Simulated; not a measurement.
# Y2BiO2: where the electrons are

Aim: see in Y2BiO2 how the density differs from that of free atoms, which states sit where, where a hole goes, how charge passes between sublattices and how the functional moves the density. The geometry is as listed and is not relaxed.

Computed with an electronic-structure code (DFT LDA, scalar-relativistic, plane waves, PAW, unless a step's input says otherwise).

## 1. Starting point

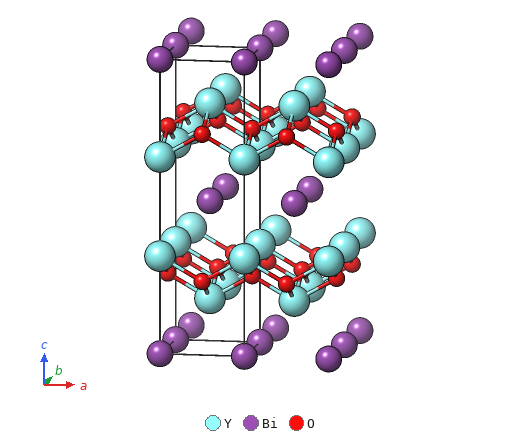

Start, viewed slightly off an axis; yttrium teal, bismuth purple, oxygen red. 2×2×1 cells are drawn. Atoms on the faces are drawn again on the opposite ones. The cell drawn here is the conventional one.

As a file:

```cif
data_structure
_symmetry_space_group_name_H-M 'P 1'
_symmetry_Int_Tables_number 1
_cell_length_a 3.8712
_cell_length_b 3.8712
_cell_length_c 7.2712
_cell_angle_alpha 105.438
_cell_angle_beta 105.438
_cell_angle_gamma 90.000
_cell_volume 100.95
loop_
_atom_site_label
_atom_site_type_symbol
_atom_site_fract_x
_atom_site_fract_y
_atom_site_fract_z
_atom_site_occupancy
Y1 Y 0.66842 0.66842 0.33684 1
Y2 Y 0.33158 0.33158 0.66316 1
Bi1 Bi 0.00000 0.00000 0.00000 1
O1 O 0.75000 0.25000 0.50000 1
O2 O 0.25000 0.75000 0.50000 1
```

The structure comes from the Materials Project (structure only).

## 2. Ground state at the listed geometry

The input, input.yaml:

```yaml
crystal:
  lattice:
    - [0.0, -3.8712194, 0.0]
    - [3.8712194, 0.0, 0.0]
    - [-1.9356097, 1.9356097, 6.73630886]
  atoms:
    - { symbol: "Y", position: [0.66842095, 0.66842095, 0.3368419] }
    - { symbol: "Y", position: [0.33157905, 0.33157905, 0.6631581] }
    - { symbol: Bi, position: [0.0, 0.0, 0.0] }
    - { symbol: O, position: [0.75, 0.25, 0.5] }
    - { symbol: O, position: [0.25, 0.75, 0.5] }
basis:
  ecutwfc: 500
  fft_grid_basis: typed
kpoints:
  mp_grid: { grid: [8, 8, 8] }
hamiltonian:
  xc: lda
  pseudopotentials: { kind: paw }
scf:
  occupations: { method: gaussian, width: 0.05 }
output:
  forces: true
  stress: true
  eigenvalues: true
  bader: true
  write_density: true
  volumetric_format: npy
  elf: true
```

Launch:

```console
$ dft run input.yaml --threads 2 --pin off --max-ram 4096MiB --backend cpu --events-out ev --progress --plain --runs-dir out
```

Output, shortened:

```text
Warning: RAYON_NUM_THREADS=2 ignored (pool sized by the plan → 2); use --threads N
[...]
Pseudopotentials: kind: paw
Pseudopotential: Y, paw, valence charge 11, recommended cutoff 420 eV (normal), Y.paw
Pseudopotential: Bi, paw, valence charge 15, recommended cutoff 420 eV (normal), Bi.paw
Pseudopotential: O, paw, valence charge 6, recommended cutoff 420 eV (normal), O.paw
Functional definition: SPW92
[...]
Crystal: 5 atoms, lattice volume = 100.953 Å³
Basis set: ecut = 500 eV, 2541 PW (Γ)
Bands: 30, of which v1, the nominal top of the filled ones, is band 25 counted from 1 (24 counted from 0)
Symmetry: 16 space group operations
Space group: I4/mmm (ITA 139), of the structure as read, at distance tolerance 4.7e-5 Å
k-points: 59 of 512
[...]
SCF iter   1: F=—  HF=-20696.492351 eV  |F-HF|=—  |Δ(HF+E_count)|=         —  Δρ=1.26e-2  dr2=1.73e-1  ethr=1.77e-3  ⟨swp⟩=6.2  Hψ=7370  notcnv=0
[...]
SCF iter   8: F=-20696.453752 eV  HF=-20696.453752 eV  |F-HF|=1.98e-8  |Δ(HF+E_count)|=   2.05e-8  Δρ=6.10e-6  dr2=4.94e-8  ethr=2.04e-10  ⟨swp⟩=10.4  Hψ=8219  notcnv=0
[...]
SCF converged after 8 iterations
Free energy (F): -20696.453752 eV
[...]
E sigma→0 (E₀):  -20696.452611 eV
Entropy (-TS):   -0.002283 eV (-0.457 meV/atom)
Fermi energy:    10.628667 eV
[...]
--- Forces (eV/Å), atoms counted from 1 ---
  atom   1  Y     -0.00000000     0.00000000     0.47622326
  atom   2  Y      0.00000000     0.00000000    -0.47622326
  atom   3  Bi     0.00000000     0.00000000     0.00000000
  atom   4  O     -0.00000000     0.00000000    -0.00000000
  atom   5  O      0.00000000     0.00000000     0.00000000
[...]
--- Stress (GPa, compression-positive) ---
       -5.578700      -0.000000       0.000000
       -0.000000      -5.578700      -0.000000
        0.000000      -0.000000      -4.454100
  P = ⅓ Tr σ = -5.2038 GPa (-52.038 kbar)
--- Band table (eV; the first three rows and the last of 59) ---
[...]
--- Bader charges: 5 sites ---
  site symbol  charge [e]  shift [e]
     0      Y      1.9547     0.0000
     1      Y      1.9547     0.0000
     2     Bi     -1.1381     0.0000
     3      O     -1.3857     0.0000
     4      O     -1.3857     0.0000
  estimated error of the sums over rays = 3.7e-4 e
```

Wall time 68 s (2 threads of Intel Xeon at 2.50GHz (Skylake/Cascade Lake), shared host); peak memory 0.51 GiB.

## 3. Density, ELF and deformation density

Axes a, b and c in the maps are those of this run's conventional cell (a, b, c = 3.871, 3.871, 13.473 Å).

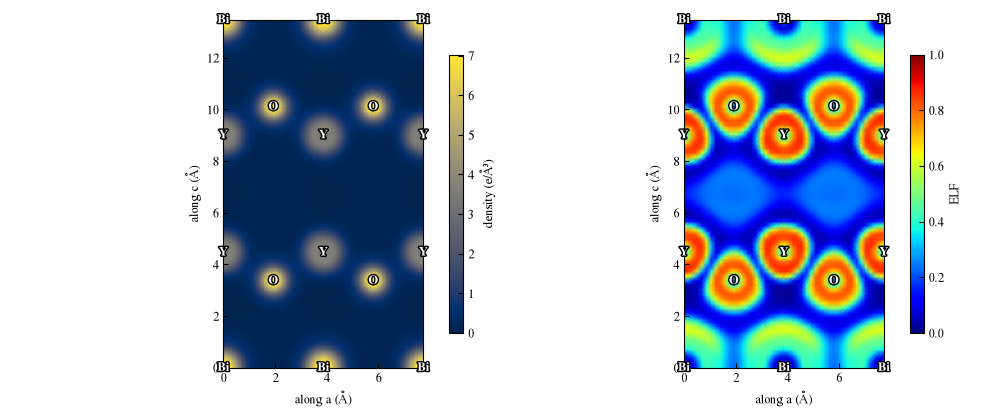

Density (left) and ELF (right) in a lattice plane of the grid's cell (edges 3.87 and 13.47 Å, at 0.000 of the third edge), which holds Y and Bi and O. Only atoms in the plane are labelled; the density scale stops at 7.03 e/Å³. Both are smooth fields of the valence electrons: close to the nuclei they are not physical.

Outside the cores ELF peaks at 0.83 in the shell around O, 0.6 Å from O; 0.61 beside Bi, off the lines to its neighbours, 1.5 Å from Bi.

The reference for the deformation density is the superposition of neutral spherical atoms (taken from a run stopped after its first cycle, not shown).

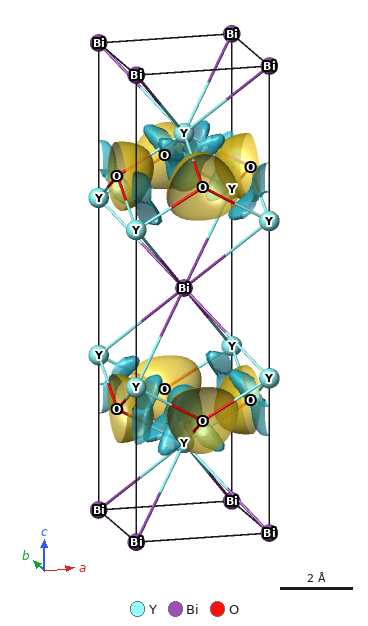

Density of the crystal less the sum of free-atom densities: yellow surfaces at +0.05 and cyan ones at −0.05 e/Å³, in the conventional cell seen slightly off an axis (the regions close to the nuclei are left out).

Where does charge go when the atoms form this crystal?

- O–Y (2.23 Å): Δρ is +0.05 e/Å³ at the midpoint.
- Bi–Y (3.56 Å): Δρ is about zero at the midpoint.
- Outside the cores the largest gain is 0.19 e/Å³, at the edge of the O core regions, and the largest loss 0.07 e/Å³, at the edge of the Y core regions.
- In all about 0.25 e an atom is rearranged against the free atoms.
- Bader charges: Y +1.96, Bi −1.14 and O −1.39 e.

Metal or insulator at this level?

It is metallic at this level of theory.

## 4. Densities by energy window

The windows are set from the levels of the base run, in eV from its Fermi level.

input.yaml: that of step 2 with these lines changed.

```diff
@@ -21,9 +21,28 @@
   occupations: { method: gaussian, width: 0.05 }
+  n_extra_bands: 6
 output:
   forces: true
-  stress: true
+  stress: false
   eigenvalues: true
-  bader: true
-  write_density: true
+  bader: false
+  write_density: false
   volumetric_format: npy
-  elf: true
+  band_densities:
+    - { e_range: [-0.25, 0.25] }
+    - { e_range: [-1.2, 0.0] }
+    - { e_range: [0.0, 1.2] }
+    - { e_range: [-6.19, -4.11] }
+    - { e_range: [-4.11, -2.06] }
+    - { e_range: [-11.09, -9.64] }
+    - { e_range: [-18.25, -17.13] }
+  dos:
+    e_range: [-30, 8]
+    de: 0.02
+    method: { smearing: { sigma: 0.03, scheme: gaussian } }
+    projected: { site_lists: { Bi: [Bi], O: [O], "Y": ["Y"] } }
+checkpoint:
+  read: start.run
+  write: ck
+  compress: false
+  write_wavefunctions: false
+  write_every: 100000
```

Launch:

```console
$ dft run input.yaml --threads 2 --pin off --max-ram 4096MiB --backend cpu --events-out ev --progress --plain --runs-dir out
```

Output, shortened:

```text
Warning: RAYON_NUM_THREADS=2 ignored (pool sized by the plan → 2); use --threads N
scf.n_extra_bands = 6 over 25 filled bands (N_el = 49.0): the run solves 31 bands
[...]
Pseudopotentials: kind: paw
Pseudopotential: Y, paw, valence charge 11, recommended cutoff 420 eV (normal), Y.paw
Pseudopotential: Bi, paw, valence charge 15, recommended cutoff 420 eV (normal), Bi.paw
Pseudopotential: O, paw, valence charge 6, recommended cutoff 420 eV (normal), O.paw
Functional definition: SPW92
[...]
Crystal: 5 atoms, lattice volume = 100.953 Å³
Basis set: ecut = 500 eV, 2541 PW (Γ)
Bands: 31, of which v1, the nominal top of the filled ones, is band 25 counted from 1 (24 counted from 0)
Symmetry: 16 space group operations
Space group: I4/mmm (ITA 139), of the structure as read, at distance tolerance 4.7e-5 Å
k-points: 59 of 512
[...]
  atom   1  Y     -0.00000000    -0.00000000     0.47629054
  atom   2  Y      0.00000000     0.00000000    -0.47629054
  atom   3  Bi     0.00000000     0.00000000     0.00000000
  atom   4  O     -0.00000000    -0.00000000    -0.00000000
  atom   5  O      0.00000000    -0.00000000     0.00000000
[...]
--- Band table (eV; the first three rows and the last of 59) ---
[...]
--- Band densities, each state counted as filled ---
  window                                       electrons  max residual (eV)  cut levels
  e_range: [-0.25, 0.25]                        0.468750             2.0e-4           0
  e_range: [-1.2, 0]                            0.890625             2.3e-6           0
  e_range: [0, 1.2]                             0.906250             5.0e-4           0
  e_range: [-6.19, -4.11]                       8.937500             2.3e-6           0
  e_range: [-4.11, -2.06]                       4.707031             2.3e-6           0
  e_range: [-11.09, -9.64]                      2.000000             2.3e-6           0
  e_range: [-18.25, -17.13]                     4.000000             2.3e-6           0
```

Wall time 17 s (2 threads of Intel Xeon at 2.50GHz (Skylake/Cascade Lake), shared host); peak memory 0.51 GiB.

| window (eV from the Fermi level) | what it holds | electrons a cell | main Löwdin character |
| --- | --- | --- | --- |
| −18.2 to −17.1 eV | a separate group of bands (semicore or deep states) | 4.00 | O 2s (70 %), Y 4p (15 %) and Y 4d (10 %) |
| −11.1 to −9.6 eV | a separate group of bands | 2.00 | Bi 6s (85 %) |
| −6.2 to −4.1 eV | the lower third of the occupied valence band | 8.94 | O 2p (75 %) and Y 4d (20 %) |
| −4.1 to −2.1 eV | the middle third of the occupied valence band | 4.71 | O 2p (60 %), Bi 6p (25 %) and Y 4d (10 %) |
| −1.2 to 0.0 eV | the filled states just under the Fermi level | 0.89 | Bi 6p (70 %) and Y 4d (20 %) |
| −0.25 to +0.25 eV | the states at the Fermi level | 0.47 | Bi 6p (70 %) and Y 4d (20 %) |
| 0.0 to +1.2 eV | the empty states just over the Fermi level | 0.91 | Bi 6p (65 %) and Y 4d (30 %) |

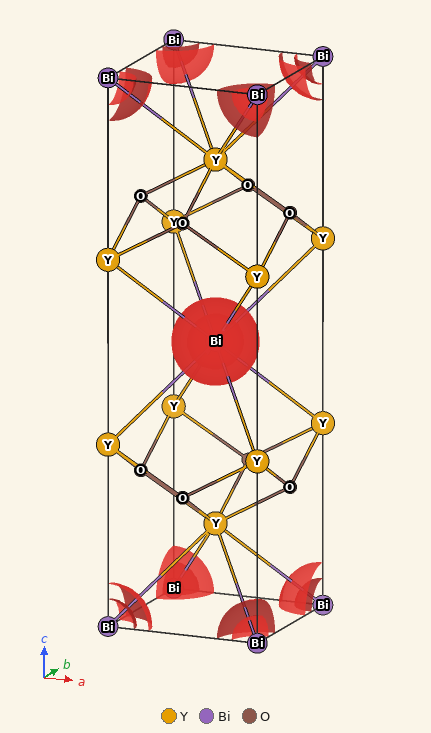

Density of the Kohn–Sham states from −11.1 to −9.6 eV about the Fermi level (a separate group of bands), scaled to one electron a cell: red surface at 0.08 1/Å³, in the conventional cell seen slightly off an axis.

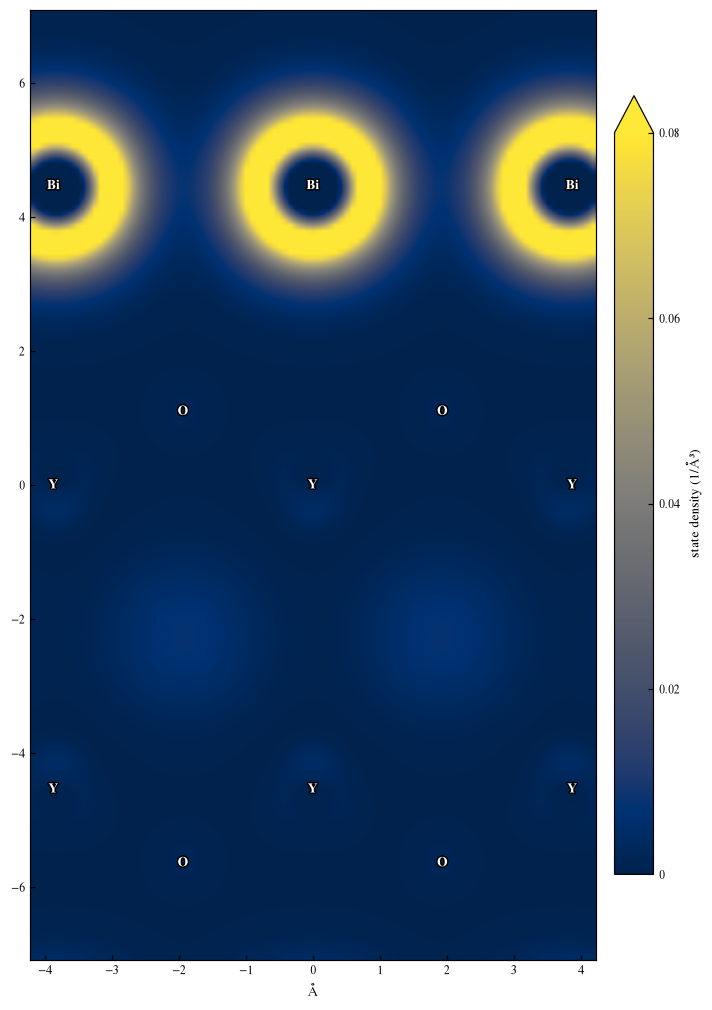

Second picture: a map on the (010) plane of the conventional cell.

What is the character of these states?

- Projected on a minimal set of atomic orbitals (Löwdin), they are Bi 6s (85 %).
- In space (atomic cells sized by Bader volumes) the density divides as Bi over 95 %, Y little and O little.
- It nearly vanishes midway along O–Y contacts.
- The group holds 2 electrons' worth of states (spin counted) in the cell of the calculation (5 atoms).

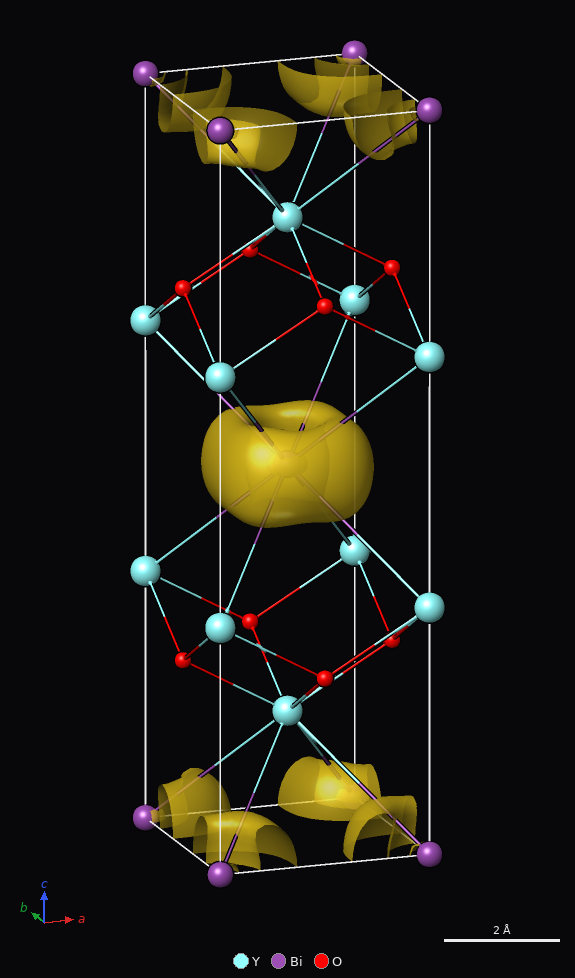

Density of the Kohn–Sham states from −0.25 to +0.25 eV about the Fermi level (the states at the Fermi level), scaled to one electron a cell: yellow surface at 0.03 1/Å³, in the conventional cell seen slightly off an axis.

Describe these states.

Löwdin projections on the PAW files' atomic orbitals give Bi 6p (70 %) and Y 4d (20 %). In space (atomic cells sized by Bader volumes) the density divides as Bi about 80 %, Y about 15 % and O little. It nearly vanishes midway along O–Y contacts.

## 5. Removing 0.1 electron a cell

A uniform background keeps the cell neutral, and the atoms stay fixed.

input.yaml: that of step 2 with these lines changed.

```diff
@@ -11,2 +11,3 @@
     - { symbol: O, position: [0.25, 0.75, 0.5] }
+total_charge: 0.1
 basis:
@@ -28,2 +29 @@
   volumetric_format: npy
-  elf: true
```

Launch:

```console
$ dft run input.yaml --threads 2 --pin off --max-ram 4096MiB --backend cpu --events-out ev --progress --plain --runs-dir out
```

Output, shortened:

```text
Warning: RAYON_NUM_THREADS=2 ignored (pool sized by the plan → 2); use --threads N
[...]
Pseudopotentials: kind: paw
Pseudopotential: Y, paw, valence charge 11, recommended cutoff 420 eV (normal), Y.paw
Pseudopotential: Bi, paw, valence charge 15, recommended cutoff 420 eV (normal), Bi.paw
Pseudopotential: O, paw, valence charge 6, recommended cutoff 420 eV (normal), O.paw
Functional definition: SPW92
[...]
Crystal: 5 atoms, lattice volume = 100.953 Å³
Basis set: ecut = 500 eV, 2541 PW (Γ)
Bands: 30, of which v1, the nominal top of the filled ones, is band 24 counted from 1 (23 counted from 0)
Symmetry: 16 space group operations
Space group: I4/mmm (ITA 139), of the structure as read, at distance tolerance 4.7e-5 Å
k-points: 59 of 512
[...]
SCF iter   1: F=—  HF=-20697.528632 eV  |F-HF|=—  |Δ(HF+E_count)|=         —  Δρ=9.16e-3  dr2=7.39e-2  ethr=1.77e-3  ⟨swp⟩=6.2  Hψ=7333  notcnv=0
[...]
SCF converged after 8 iterations
Free energy (F): -20697.511648 eV
[...]
E sigma→0 (E₀):  -20697.510475 eV
Entropy (-TS):   -0.002346 eV (-0.469 meV/atom)
Fermi energy:    10.529405 eV
[...]
--- Forces (eV/Å), atoms counted from 1 ---
  atom   1  Y     -0.00000000     0.00000000     0.63709910
  atom   2  Y      0.00000000     0.00000000    -0.63709910
  atom   3  Bi     0.00000000     0.00000000     0.00000000
  atom   4  O     -0.00000000     0.00000000     0.00000000
  atom   5  O      0.00000000     0.00000000     0.00000000
[...]
--- Stress (GPa, compression-positive) ---
       -5.344171      -0.000000       0.000000
       -0.000000      -5.344171      -0.000000
        0.000000      -0.000000      -3.319842
  P = ⅓ Tr σ = -4.6694 GPa (-46.694 kbar)
--- Band table (eV; the first three rows and the last of 59) ---
[...]
--- Bader charges: 5 sites ---
  site symbol  charge [e]  shift [e]
     0      Y      1.9655     0.0000
     1      Y      1.9655     0.0000
     2     Bi     -1.0721     0.0000
     3      O     -1.3795     0.0000
     4      O     -1.3795     0.0000
  estimated error of the sums over rays = 4.0e-4 e
```

Run time: 69 s. Hardware: 2 threads of Intel Xeon at 2.50GHz (Skylake/Cascade Lake), shared host; peak memory 0.51 GiB.

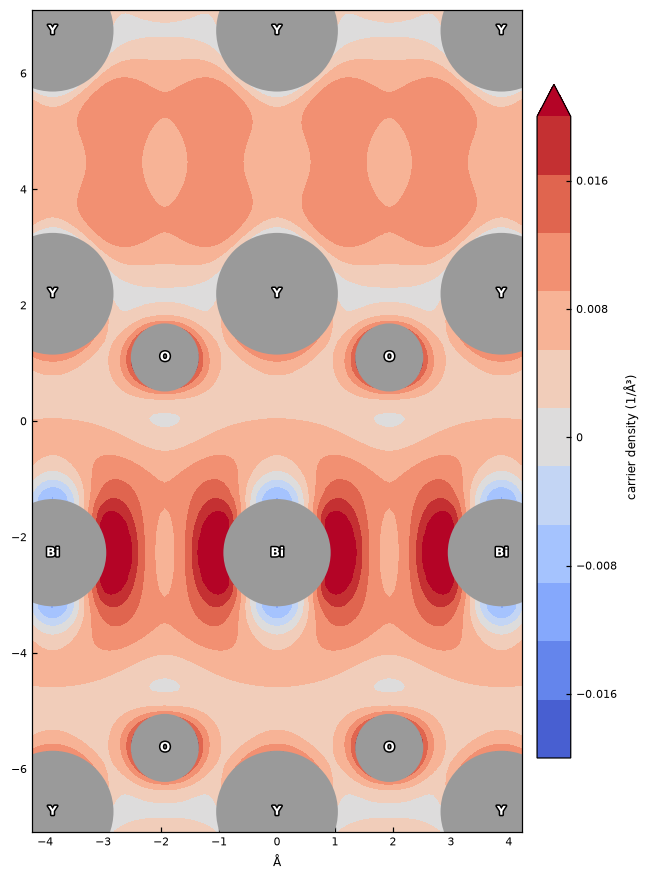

Where the hole sits when 0.1 electron is taken from the 5-atom cell (uniform compensating background, atoms fixed); the change of density for each carrier, counted positive where the carrier is: a map on the (100) plane of the conventional cell, with grey discs over the atomic cores.

Where does the doped charge go?

- In space (atomic cells sized by Bader volumes, not orbital character) the change of density that the hole brings, screening included, divides as Bi about 65 %, Y about 20 % and O about 15 %; this need not match the band edge's orbital character.
- Outside the cores it is densest 1.1 Å from a Bi nucleus.
- There is almost no counter-flow of charge.

## 6. The crystal without its Y atoms

The atoms left keep their places in the same cell.

The input, input.yaml:

```yaml
crystal:
  lattice:
    - [0.0, -3.8712194, 0.0]
    - [3.8712194, 0.0, 0.0]
    - [-1.9356097, 1.9356097, 6.73630886]
  atoms:
    - { symbol: Bi, position: [0.0, 0.0, 0.0] }
    - { symbol: O, position: [0.75, 0.25, 0.5], spin: 1.0 }
    - { symbol: O, position: [0.25, 0.75, 0.5], spin: 1.0 }
magnetization:
  spin_polarized: true
basis:
  ecutwfc: 500
  fft_grid_basis: typed
kpoints:
  mp_grid: { grid: [8, 8, 8] }
hamiltonian:
  xc: lda
  pseudopotentials: { kind: paw }
scf:
  occupations: { method: gaussian, width: 0.1 }
output:
  forces: true
  stress: true
  eigenvalues: true
  bader: true
  write_density: true
  volumetric_format: npy
  populations: true
```

Launch:

```console
$ dft run input.yaml --threads 2 --pin off --max-ram 4096MiB --backend cpu --events-out ev --progress --plain --runs-dir out
```

Output, shortened:

```text
Warning: RAYON_NUM_THREADS=2 ignored (pool sized by the plan → 2); use --threads N
[...]
Pseudopotentials: kind: paw
Pseudopotential: Bi, paw, valence charge 15, recommended cutoff 420 eV (normal), Bi.paw
Pseudopotential: O, paw, valence charge 6, recommended cutoff 420 eV (normal), O.paw
Functional definition: SPW92
[...]
Crystal: 3 atoms, lattice volume = 100.953 Å³
Basis set: ecut = 500 eV, 2541 PW (Γ)
Bands: 19, of which v1, the nominal top of the filled ones, is band 14 counted from 1 (13 counted from 0)
Symmetry: 16 space group operations
Space group: I4/mmm (ITA 139), of the structure as read, at distance tolerance 4.7e-5 Å
Magnetic group: BNS 139.531 (UNI 1191), of the structure as read, at distance tolerance 4.7e-5 Å
k-points: 59 of 512
[...]
Starting moments: Σ|m| = 2 μB on 2 of 3 sites
[...]
  atom   3  O      0.00000000     0.00000000    -0.00000000
[...]
--- Stress (GPa, compression-positive) ---
       -9.292687      -0.000000      -0.000000
       -0.000000      -9.292687      -0.000000
       -0.000000       0.000000      -9.882842
  P = ⅓ Tr σ = -9.4894 GPa (-94.894 kbar)
--- Band table (eV; the first three rows and the last of 118) ---
  k-point 0 ↑: bands = ["-22.3638", "-22.3058", "-22.3058", "-22.2218", "-22.1753", "-16.7172", "-15.8298", "-10.0355", "-2.6029", "-2.3466", "-2.3466", "-1.4511", "-0.7506", "-0.7506", "0.8879", "2.8518", "2.8518", "6.0111", "7.9742"]
[...]
--- Löwdin populations: 3 sites ---
  site symbol       q [e]    m [muB]
     0     Bi     14.5659    -0.3592
     1      O      6.1963     1.7428
     2      O      6.1963     1.7428
  spilling = 0.001535 (of n_electrons = 27.000000)
--- Bader charges: 3 sites ---
  site symbol  charge [e]  shift [e]    m [muB]
     0     Bi      0.4883     0.0000    -0.3139
     1      O     -0.2442     0.0000     1.7101
     2      O     -0.2442     0.0000     1.7101
  estimated error of the sums over rays = 4.2e-5 e
```

Run time: 53 s. Hardware: 2 threads of Intel Xeon at 2.50GHz (Skylake/Cascade Lake), shared host; peak memory 0.53 GiB.

[end of part 1 of 2]
